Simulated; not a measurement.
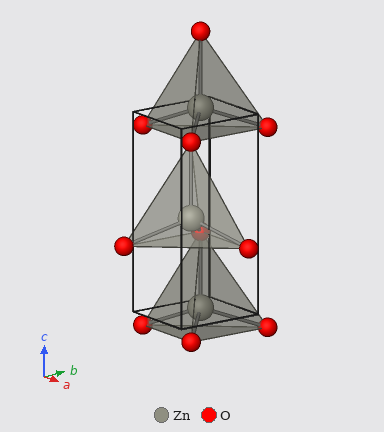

Polyhedral representation of a periodic structure, projected slightly off an axis. Thin lines show the conventional unit cell, with boundary atoms drawn in all their periodic places. Some atoms of the next cells are drawn as well.

ZnO, space group P6_3mc (No. 186), a = 3.25 Å, b = 3.25 Å, c = 5.22 Å, α = 90.00°, β = 90.00°, γ = 120.00°.

Method used: DFT HSE06, scalar-relativistic, plane waves, PAW. It ran with an energy cutoff of 420 eV, a 12×12×6 grid in reciprocal space, Gaussian smearing of 0.01 eV, no spin polarisation.

> Does it come out as a metal, or with a gap?

A semiconductor at this level, with a gap of 2.51 eV.

> How far is the cell from zero pressure?

The computed pressure is 0.0 GPa, close to zero.

Provenance: a structure listed in the Materials Project. Earlier steps of the study may have refined or changed the cell and positions. An electronic-structure calculation with the program was run on it.

Timing: the run behind this (4 atoms in its input) took 18 min of wall time on 8 threads of Intel Xeon at 2.7 GHz, with a peak memory of 5.8 GiB. The host was shared, so the time is rough. The program was a development build.
